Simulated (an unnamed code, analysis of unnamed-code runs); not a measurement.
## Can an added electron hop between Fe atoms in FeSO4 (Pnma)?

Aim: the energy barrier that a trapped electron meets when it moves from one Fe atom to another one nearby in FeSO4 (Pnma). The model is a cell of 48 host atoms.

Main program and level: unnamed code; plane-wave PAW DFT, PBEsol+U; relaxation of all atoms of a supercell at fixed charge in a uniform background; PAW set soft_1.

## Step 1: Starting point

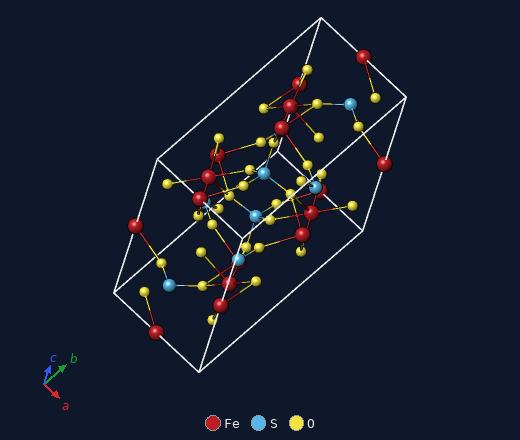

The cell as given, from a free direction (iron red, sulfur blue, oxygen yellow). Some periodic images of atoms are drawn too.

The cell holds 48 atoms: 8 Fe, 8 S and 32 O. Its edges and angles: a = 8.316 Å, b = 9.993 Å, c = 11.065 Å, α = 46.2°, β = 60.1°, γ = 73.7°. It derives from FeSO4 (space group Pnma). Nearest the centre at fractional (0.250, 0.250, 0.750): O43 at 1.42 Å, O35 at 1.42 Å, S13 at 2.30 Å, S9 at 2.30 Å, O21 at 2.38 Å, O17 at 2.38 Å, Fe7 at 2.41 Å, Fe8 at 2.41 Å.

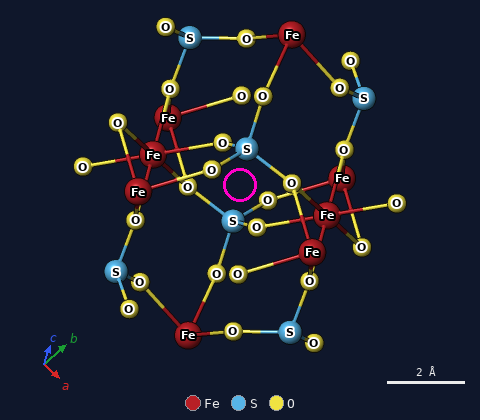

The atoms within 5 Å of the centre. A ring marks the centre wherever it is empty.

Hubbard terms: Fe d 5.0 eV. They were chosen, not fitted, to curb self-interaction in the shells named, the trial site's among them. The two sites are Fe8 and Fe7. The cell's shortest repeat is 8.3 Å. The host's moments were started antiferromagnetic in the unit cell, high spin; both sites carry the same spin direction.

## Step 2: The cell without the carrier

The neutral cell is relaxed first, from small random displacements, so that bond lengths and moments with the carrier can be set beside those of a relaxed cell without it.

Contents of neutral.relax/input.yaml:

```yaml
crystal:
  lattice:
    - [-2.4e-07, 6.77270779, 4.82616503]
    - [8.75003942, -3.1e-07, 4.82616503]
    - [8.75003918, 6.77270748, 0.0]
  atoms:
    - { symbol: Fe, position: [0.25, 0.25, 0.25], spin: 4.0 }
    - { symbol: Fe, position: [0.75, 0.75, 0.75], spin: 4.0 }
    - { symbol: Fe, position: [0.25, 0.75, 0.25], spin: 4.0 }
    - { symbol: Fe, position: [0.75, 0.25, 0.75], spin: 4.0 }
    - { symbol: Fe, position: [0.0, 0.5, 0.0], spin: -4.0 }
    - { symbol: Fe, position: [0.5, 0.0, 0.5], spin: -4.0 }
    - { symbol: Fe, position: [0.0, 0.0, 0.0], spin: -4.0 }
    - { symbol: Fe, position: [0.5, 0.5, 0.5], spin: -4.0 }
    - { symbol: S, position: [0.225045, 0.297908, 0.524955] }
    - { symbol: S, position: [0.725045, 0.797908, 0.024955] }
    - { symbol: S, position: [0.297908, 0.725045, 0.952092] }
    - { symbol: S, position: [0.797908, 0.225045, 0.452092] }
    - { symbol: S, position: [0.274955, 0.202092, 0.975045] }
    - { symbol: S, position: [0.774955, 0.702092, 0.475045] }
    - { symbol: S, position: [0.202092, 0.774955, 0.547908] }
    - { symbol: S, position: [0.702092, 0.274955, 0.047908] }
    - { symbol: O, position: [0.050822, 0.179651, 0.699178] }
    - { symbol: O, position: [0.550822, 0.679651, 0.199178] }
    - { symbol: O, position: [0.179651, 0.550822, 0.070349] }
    - { symbol: O, position: [0.679651, 0.050822, 0.570349] }
    - { symbol: O, position: [0.449178, 0.320349, 0.800822] }
    - { symbol: O, position: [0.949178, 0.820349, 0.300822] }
    - { symbol: O, position: [0.320349, 0.949178, 0.429651] }
    - { symbol: O, position: [0.820349, 0.449178, 0.929651] }
    - { symbol: O, position: [0.315787, 0.216263, 0.434213] }
    - { symbol: O, position: [0.815787, 0.716263, 0.934213] }
    - { symbol: O, position: [0.216263, 0.815787, 0.033737] }
    - { symbol: O, position: [0.716263, 0.315787, 0.533737] }
    - { symbol: O, position: [0.184213, 0.283737, 0.065787] }
    - { symbol: O, position: [0.684213, 0.783737, 0.565787] }
    - { symbol: O, position: [0.283737, 0.684213, 0.466263] }
    - { symbol: O, position: [0.783737, 0.184213, 0.966263] }
    - { symbol: O, position: [0.197863, 0.640757, 0.734197] }
    - { symbol: O, position: [0.697863, 0.140757, 0.234197] }
    - { symbol: O, position: [0.140757, 0.197863, 0.927182] }
    - { symbol: O, position: [0.640757, 0.697863, 0.427182] }
    - { symbol: O, position: [0.484197, 0.677183, 0.947863] }
    - { symbol: O, position: [0.984197, 0.177183, 0.447863] }
    - { symbol: O, position: [0.177183, 0.484197, 0.390757] }
    - { symbol: O, position: [0.677183, 0.984197, 0.890757] }
    - { symbol: O, position: [0.302137, 0.859243, 0.765803] }
    - { symbol: O, position: [0.802137, 0.359243, 0.265803] }
    - { symbol: O, position: [0.359243, 0.302137, 0.572818] }
    - { symbol: O, position: [0.859243, 0.802137, 0.072818] }
    - { symbol: O, position: [0.015803, 0.822817, 0.552137] }
    - { symbol: O, position: [0.515803, 0.322817, 0.052137] }
    - { symbol: O, position: [0.322817, 0.015803, 0.109243] }
    - { symbol: O, position: [0.822817, 0.515803, 0.609243] }
basis:
  ecutwfc: 420
  xc_grid: 2
hamiltonian:
  xc: pbesol
  hubbard:
    sites: [{ species: Fe, l: d, u_eff: 5.0 }]
    projectors: ortho-atomic
  pseudopotentials: { kind: paw, paw: { folder: soft_1 }, xc_functional: pbe }
kpoints:
  mp_grid: { grid: [1, 1, 1] }
magnetization:
  spin_polarized: true
  initial_magnetization: 0
  spin_locking: { lock_magnetization: hard }
scf:
  occupations: { method: fermi_dirac, width: 0.01 }
  max_iter: 120
  lower_state_search: "off"
output:
  forces: true
relax:
  f_tol: 0.02
  max_steps: 70
  random_displacement: { amplitude: 0.04, seed: 8387 }
checkpoint:
  write: "../neutral.relax.run"
  compress: false
  write_wavefunctions: true
  write_every: 100000
```

Run with:

```console
$ dft run input.yaml --threads 32 --pin off --max-ram 84787MiB --backend cuda --events-out ev --progress --plain --runs-dir out --max-vram 78GiB
```

Numbers of over 12 decimals in the logs are rounded to 6 here.

The program printed:

```text
[... repeated set-up lines and file paths are left out, and long positions are rounded to six places ...]
Engine: dft, aarch64-unknown-linux-gnu
Pseudopotentials: kind: paw
Pseudopotential: Fe, paw, valence charge 16, recommended cutoff 420 eV (normal), soft_1/Fe.paw
Pseudopotential: S, paw, valence charge 6, recommended cutoff 420 eV (normal), soft_1/S.paw
Pseudopotential: O, paw, valence charge 6, recommended cutoff 420 eV (normal), soft_1/O.paw
Functional definition: PBEsol
  exchange = pbesol_x
  correlation = pbesol_c
[...]
Crystal: 48 atoms, lattice volume = 572.011 Å³
Basis set: ecut = 420 eV, 11187 PW (Γ), exchange–correlation on 120×144×150 points (8 copies of the dense FFT grid, shifted against one another)
Bands: 232, of which v1, the nominal top of the filled ones, is band 184 counted from 1 (183 counted from 0)
Symmetry: 1 space group operations
k-points: 1
Non-local potential: Fe, projectors of the file, l = 0: 3, l = 1: 2, l = 2: 3, l = 3: 1
Non-local potential: S, projectors of the file, l = 0: 2, l = 1: 2, l = 2: 1
Non-local potential: O, projectors of the file, l = 0: 2, l = 1: 2, l = 2: 1
PAW form: soft (Blöchl's): semilocal exchange-correlation on the pseudo side does not see the compensation charge
PAW frozen core: Fe, regenerated for the run's functional, and the local potential with it (the file was generated under x = pbe(κ = 0.804, μ = 0.219515), c = pbe(β = 0.066725))
[...]
Internal energy: -60589.172039 eV  (E = F + TS)
E sigma→0 (E₀):  -60589.172039 eV
Fermi energy:    7.392437 (↑ 7.392449, ↓ 7.392426) eV
--- Per-component energies (eV) ---
  E_band       = -4132.882680
  E_kinetic    = 8913.776957
  E_local      = -40716.581443  (includes V_loc(G=0)·N_el)
  E_nonlocal   = 4361.549699
  E_hartree    = 16092.391557
  E_xc         = -3812.306384
  E_vxc        = -4653.915451  (∫ρ·V_xc dr)
  E_hubbard    = 4.993524  (on-site DFT+U / exact-exchange correction)
  E_vhub       = -114.204699  (the Hubbard potential's part of the band-sum identity)
  E_paw        = -20612.291746  (= ΣΔE_a)
  E_vpaw       = -4108.311219  (= ΣTr[D̂ρ^β])
  E_aug_tail   = 0.016374  (compensation charges beyond the density's cutoff)
  E_ewald      = -24823.779000
  E_core_change = 3.058424  (= ΣΔE_core)
  E_smearing   = -0.000000  (= −TS)
  E_closure    = 0.000000  (closes the sum)
  Σ components = -60589.172039   (vs F -60589.172039, Δ=0.00e0)
--- Forces (eV/Å), atoms counted from 1 ---
  atom   1  Fe    -0.00089084    -0.00006418    -0.00027827
  atom   2  Fe    -0.00061199     0.00020134     0.00002555
  [... 4 atoms left out ...]
  [... 42 more lines of this table ...]
  max |Σ_I F_I| component: 8.05e-5 eV/Å
--- Band table (eV) ---
  k-point 0 ↑: bands = ["-82.3341", "-82.3337", "-82.3331", "-82.3328", "-78.0769", "-78.0767", "-78.0764", "-78.0757", "-49.5809", [... rest cut ...]
  k-point 0 ↓: bands = ["-82.3341", "-82.3340", "-82.3337", "-82.3330", "-78.0768", "-78.0765", "-78.0758", "-78.0756", "-49.5810", [... rest cut ...]
Occupation matrices written to <dir>
--- Relaxed structure (5 steps of the walk, 5 accepted, 0 SCFs on fresh bases) ---
  F+E_penalty+E_count = -60589.17203919 eV   max|allowed force component| = 8.090e-3 eV/Å
  atoms:
    - { symbol: Fe, position: [0.250666, 0.250897, 0.249453] }
    - { symbol: Fe, position: [0.750699, 0.750847, 0.749423] }
    [... 4 atoms left out ...]
  [... 42 more lines of this table ...]
[key lines of the parts left out:]
SCF converged after 13 iterations
Magnetization: 0.0000 μB (184.0000 up, 184.0000 down)
Free energy (F): -60589.172039 eV
```

The job ended after 5.1 s (1 × NVIDIA GB200 with 32 threads of Arm Neoverse V2, shared host; peak memory 1.3 GiB; 19 s of CPU time).

The largest displacement from an ideal site is 0.011 Å.

## Step 3: The electron on the first site

The nearest neighbour or neighbours of the site start displaced and the site's starting moment is changed by the carrier's spin, since a carrier doesn't trap itself in the undistorted lattice.

Contents of A.relax/input.yaml:

```yaml
crystal:
  lattice:
    - [-2.4e-07, 6.77270779, 4.82616503]
    - [8.75003942, -3.1e-07, 4.82616503]
    - [8.75003918, 6.77270748, 0.0]
  atoms:
    - { symbol: Fe, position: [0.250666, 0.250897, 0.249453], spin: 4.0 }
    - { symbol: Fe, position: [0.750699, 0.750847, 0.749423], spin: 4.0 }
    - { symbol: Fe, position: [0.250764, 0.750855, 0.249421], spin: 4.0 }
    - { symbol: Fe, position: [0.75083, 0.250761, 0.749474], spin: 4.0 }
    - { symbol: Fe, position: [0.000709, 0.500858, -0.000559], spin: -4.0 }
    - { symbol: Fe, position: [0.500629, 0.00077, 0.499498], spin: -4.0 }
    - { symbol: Fe, position: [0.000557, 0.00077, -0.000326], spin: -4.0 }
    - { symbol: Fe, position: [0.50073, 0.500738, 0.499466], spin: -3.0 }
    - { symbol: S, position: [0.225169, 0.298471, 0.525016] }
    - { symbol: S, position: [0.725166, 0.798547, 0.024909] }
    - { symbol: S, position: [0.298371, 0.725387, 0.951784] }
    - { symbol: S, position: [0.798409, 0.225272, 0.451788] }
    - { symbol: S, position: [0.276206, 0.203154, 0.974004] }
    - { symbol: S, position: [0.776181, 0.703034, 0.474036] }
    - { symbol: S, position: [0.202988, 0.776356, 0.547077] }
    - { symbol: S, position: [0.70297, 0.276284, 0.04723] }
    - { symbol: O, position: [0.051284, 0.179291, 0.698932] }
    - { symbol: O, position: [0.554034, 0.688792, 0.182926] }
    - { symbol: O, position: [0.17913, 0.551534, 0.070963] }
    - { symbol: O, position: [0.679284, 0.051358, 0.570924] }
    - { symbol: O, position: [0.447394, 0.312732, 0.815997] }
    - { symbol: O, position: [0.950037, 0.822299, 0.300135] }
    - { symbol: O, position: [0.322221, 0.9502, 0.427923] }
    - { symbol: O, position: [0.822089, 0.450202, 0.928077] }
    - { symbol: O, position: [0.316512, 0.217918, 0.433596] }
    - { symbol: O, position: [0.816692, 0.718071, 0.933421] }
    - { symbol: O, position: [0.2179, 0.816817, 0.032329] }
    - { symbol: O, position: [0.729863, 0.306489, 0.534192] }
    - { symbol: O, position: [0.184871, 0.283868, 0.06526] }
    - { symbol: O, position: [0.684615, 0.783522, 0.565515] }
    - { symbol: O, position: [0.27149, 0.695047, 0.464763] }
    - { symbol: O, position: [0.783556, 0.184877, 0.966665] }
    - { symbol: O, position: [0.198981, 0.642825, 0.733121] }
    - { symbol: O, position: [0.699079, 0.142716, 0.233229] }
    - { symbol: O, position: [0.14265, 0.19919, 0.925497] }
    - { symbol: O, position: [0.650967, 0.710722, 0.421324] }
    - { symbol: O, position: [0.484363, 0.676722, 0.947889] }
    - { symbol: O, position: [0.984415, 0.176772, 0.447868] }
    - { symbol: O, position: [0.176604, 0.484491, 0.391524] }
    - { symbol: O, position: [0.676546, 0.984538, 0.89142] }
    - { symbol: O, position: [0.302253, 0.858966, 0.765793] }
    - { symbol: O, position: [0.802336, 0.358793, 0.265778] }
    - { symbol: O, position: [0.350529, 0.290682, 0.577646] }
    - { symbol: O, position: [0.858661, 0.80251, 0.073469] }
    - { symbol: O, position: [0.017017, 0.825026, 0.550903] }
    - { symbol: O, position: [0.516961, 0.324789, 0.051165] }
    - { symbol: O, position: [0.324662, 0.017151, 0.107654] }
    - { symbol: O, position: [0.824822, 0.517074, 0.607537] }
total_charge: -1
basis:
  ecutwfc: 420
  xc_grid: 2
hamiltonian:
  xc: pbesol
  hubbard:
    sites: [{ species: Fe, l: d, u_eff: 5.0 }]
    projectors: ortho-atomic
  pseudopotentials: { kind: paw, paw: { folder: soft_1 }, xc_functional: pbe }
kpoints:
  mp_grid: { grid: [1, 1, 1] }
magnetization:
  spin_polarized: true
  initial_magnetization: 1
  spin_locking: { lock_magnetization: hard }
scf:
  occupations: { method: fermi_dirac, width: 0.01 }
  max_iter: 120
  lower_state_search: "off"
output:
  forces: true
relax:
  f_tol: 0.015
  max_steps: 70
  escape_saddle: false
checkpoint:
  write: "../A.relax.run"
  compress: false
  write_wavefunctions: true
  write_every: 100000
```

The program printed:

```text
[...]
Crystal: 48 atoms, lattice volume = 572.011 Å³
Basis set: ecut = 420 eV, 11187 PW (Γ), exchange–correlation on 120×144×150 points (8 copies of the dense FFT grid, shifted against one another)
Bands: 233, of which v1, the nominal top of the filled ones, is band 185 counted from 1 (184 counted from 0)
Symmetry: 1 space group operations
[...]
k-points: 1
[...]
Starting moments: Σ|m| = 31 μB on 8 of 48 sites
[...]
SCF iter   1: F=—  HF=-60638.034957 eV  |Δ(HF+E_count)|=         —  Δρ=2.27e-1 (↑2.27e-1 ↓2.22e-1)  dr2=9.92e2  dr2_m=8.29e1  M=1.000 μB ∫|m|=10.631 μB  Hψ=2040
[...]
spin=Collinear: Kerker preconditioning applied to the charge; magnetization (m = ρ↑ − ρ↓) channel mixes plain (no charge-response kernel on spin).
SCF iter   2: F=—  HF=-60585.273805 eV  |Δ(HF+E_count)|=    5.28e1  Δρ=9.69e-2 (↑9.69e-2 ↓7.64e-2)  dr2=1.05e2  dr2_m=1.12e1  M=1.000 μB ∫|m|=30.297 μB  Hψ=1310
SCF iter   3: F=—  HF=-60576.737461 eV  |Δ(HF+E_count)|=    8.54e0  Δρ=1.04e-1 (↑1.04e-1 ↓5.15e-2)  dr2=1.25e2  dr2_m=1.21e1  M=1.000 μB ∫|m|=30.214 μB  Hψ=1019
[...]
SCF iter  93: F=-60579.012292 eV  HF=-60579.012292 eV  |Δ(HF+E_count)|=   1.14e-5  Δρ=2.34e-5 (↑2.34e-5 ↓1.58e-5)  dr2=3.63e-6  dr2_m=5.33e-7  M=1.000 μB ∫|m|=30.445 μB  Hψ=1449
SCF 1 converged in 93 iterations: F = -60579.012292 eV  dr2 = 3.63e-6
[...]
relax step   1: F+E_penalty+E_count = -60579.01229169 eV  Δ(F+E_penalty+E_count) = +0.000e0 eV  max|allowed force component| = 4.030e0 eV/Å  Δτ_max = 0.0000 Å  (93 SCF iters, dr2 threshold 5.63e-6 eV, accepted)
[...]
relax step   2: F+E_penalty+E_count = -60579.58422039 eV  Δ(F+E_penalty+E_count) = -5.719e-1 eV  max|allowed force component| = 1.985e0 eV/Å  Δτ_max = 0.0328 Å  (5 SCF iters, dr2 threshold 1.00e-4 eV, accepted)
relax step   3: F+E_penalty+E_count = -60579.87469863 eV  Δ(F+E_penalty+E_count) = -2.905e-1 eV  max|allowed force component| = 2.295e-1 eV/Å  Δτ_max = 0.0418 Å  (7 SCF iters, dr2 threshold 1.00e-4 eV, accepted)
relax step   4: F+E_penalty+E_count = -60579.88546067 eV  Δ(F+E_penalty+E_count) = -1.076e-2 eV  max|allowed force component| = 1.252e-1 eV/Å  Δτ_max = 0.0148 Å  (13 SCF iters, dr2 threshold 3.29e-6 eV, accepted)
relax step   5: F+E_penalty+E_count = -60579.89132644 eV  Δ(F+E_penalty+E_count) = -5.866e-3 eV  max|allowed force component| = 6.154e-2 eV/Å  Δτ_max = 0.0149 Å  (13 SCF iters, dr2 threshold 9.80e-7 eV, accepted)
relax step   6: F+E_penalty+E_count = -60579.89227885 eV  Δ(F+E_penalty+E_count) = -9.524e-4 eV  max|allowed force component| = 3.379e-2 eV/Å  Δτ_max = 0.0072 Å  (8 SCF iters, dr2 threshold 9.15e-7 eV, accepted)
relax step   7: F+E_penalty+E_count = -60579.89268331 eV  Δ(F+E_penalty+E_count) = -4.045e-4 eV  max|allowed force component| = 1.548e-2 eV/Å  Δτ_max = 0.0044 Å  (11 SCF iters, dr2 threshold 2.76e-7 eV, accepted)
[...]
SCF iter   3: F=—  HF=-60579.892780 eV  |Δ(HF+E_count)|=   4.26e-3  Δρ=2.52e-5 (↑2.47e-5 ↓2.52e-5)  dr2=9.40e-6  dr2_m=1.59e-7  M=1.000 μB ∫|m|=30.430 μB  Hψ=744
[...]
SCF iter   5: F=—  HF=-60579.892780 eV  |Δ(HF+E_count)|=   9.80e-7  Δρ=5.73e-6 (↑5.73e-6 ↓4.65e-6)  dr2=1.56e-7  dr2_m=5.34e-8  M=1.000 μB ∫|m|=30.430 μB  Hψ=746
[...]
SCF iter   9: F=—  HF=-60579.892783 eV  |Δ(HF+E_count)|=   7.51e-7  Δρ=3.30e-6 (↑3.30e-6 ↓2.99e-6)  dr2=7.00e-8  dr2_m=1.86e-8  M=1.000 μB ∫|m|=30.430 μB  Hψ=1828
[...]
SCF iter  11: F=-60579.892784 eV  HF=-60579.892784 eV  |Δ(HF+E_count)|=   4.44e-7  Δρ=2.74e-6 (↑2.74e-6 ↓2.11e-6)  dr2=3.16e-8  dr2_m=1.25e-8  M=1.000 μB ∫|m|=30.430 μB  Hψ=1455
SCF 8 converged in 11 iterations: F = -60579.892784 eV  dr2 = 3.16e-8
relax step   8: F+E_penalty+E_count = -60579.89278393 eV  Δ(F+E_penalty+E_count) = -1.006e-4 eV  max|allowed force component| = 7.142e-3 eV/Å  Δτ_max = 0.0022 Å  (11 SCF iters, accepted)
[...]
NSCF: frozen V_eff on 1 k-points
[...]
SCF converged after 11 iterations
[...]
Magnetization: 1.0000 μB (185.0000 up, 184.0000 down)
Absolute magnetization: 30.4400 μB (∫|ρ↑−ρ↓|, with the PAW one-centre terms)
[...]
Per-site moments (μB) at R_I (Å): [(3.388564, 0.826661), (3.388560, 0.826659), (3.405471, 0.833649), [... 7 left out ...]
Free energy (F): -60579.892784 eV
[...]
Internal energy: -60579.892784 eV  (E = F + TS)
E sigma→0 (E₀):  -60579.892784 eV
Fermi energy:    9.149018 (↑ 9.149090, ↓ 8.539425) eV
[...]
--- Forces (eV/Å), atoms counted from 1 ---
  atom   1  Fe     0.00155592     0.00124592    -0.00040758
  atom   2  Fe    -0.00156111    -0.00129976     0.00040809
  [... 4 atoms left out ...]
  [... 42 more lines of this table ...]
  max |Σ_I F_I| component: 2.85e-6 eV/Å
--- Band table (eV) ---
[...]
Occupation matrices written to <dir>
--- Relaxed structure (8 steps of the walk, 8 accepted, 0 SCFs on fresh bases) ---
  F+E_penalty+E_count = -60579.89278393 eV   max|allowed force component| = 7.142e-3 eV/Å
  atoms:
    - { symbol: Fe, position: [0.250735, 0.245213, 0.251417] }
    - { symbol: Fe, position: [0.750638, 0.756417, 0.747540] }
    [... 4 atoms left out ...]
  [... 42 more lines of this table ...]
```

Elapsed: 8.1 s, on 1 × NVIDIA GB200 with 32 threads; peak memory 1.2 GiB.

Step by step:

```tsv
step	energy less that of the first step (eV)	largest force component (eV/Å)
1	0.0000	4.0303
2	-0.5719	1.9854
3	-0.8624	0.2295
4	-0.8732	0.1252
5	-0.8790	0.0615
6	-0.8800	0.0338
7	-0.8804	0.0155
8	-0.8805	0.0071
```

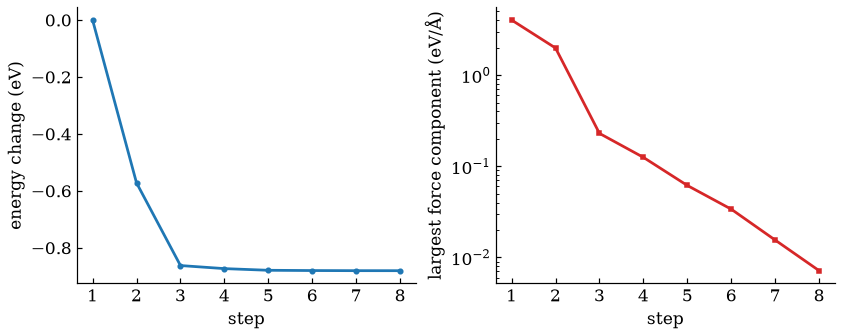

Energy and largest force along the relaxation.

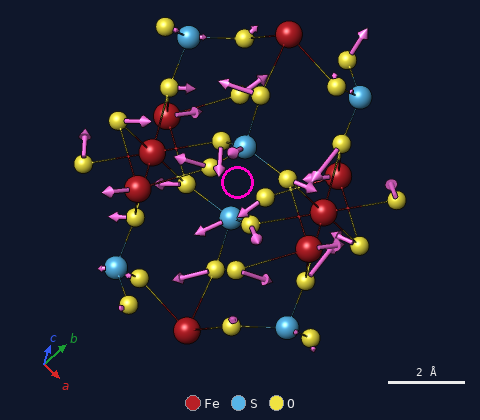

Displacements in the relaxation near the centre, exaggerated; the longest in the cell stands for 0.08 Å. A ring marks the centre wherever it is empty.

The atoms that moved most (Å):

```tsv
atom	dx	dy	dz	length
O28	0.050	-0.058	0.022	0.080
O31	-0.050	0.058	-0.022	0.079
O30	0.041	0.015	0.054	0.070
O25	-0.041	-0.014	-0.052	0.068
O36	0.004	-0.063	-0.019	0.066
O43	-0.002	0.062	0.020	0.065
O40	-0.010	-0.035	0.053	0.064
O47	0.009	0.036	-0.053	0.064
```

The moves above count from the input, in which the site's nearest neighbours were already displaced; the distances below compare with the cell without the carrier.

Distances from Fe8 without and with the electron:

```tsv
atom	without (Å)	with (Å)
O36	2.02	2.12
O43	2.02	2.12
O28	2.15	2.20
O31	2.16	2.20
O21	2.29	2.40
O18	2.29	2.40
```

The largest changes of the moments are 0.81 μB on Fe8, -0.02 μB on Fe1 and -0.02 μB on Fe2. The largest part sits on the chosen site.

[end of part 1 of 2]

[Logs are printed without paths, hosts, clocks, repeated set-up lines and the standing remarks that a program may print on its own settings, such as how far it seeks lower states.]

[Hosts, paths, dates, database ids (printed as entryN), source tags and the programs' standing remarks are cut or masked in the printed files.]
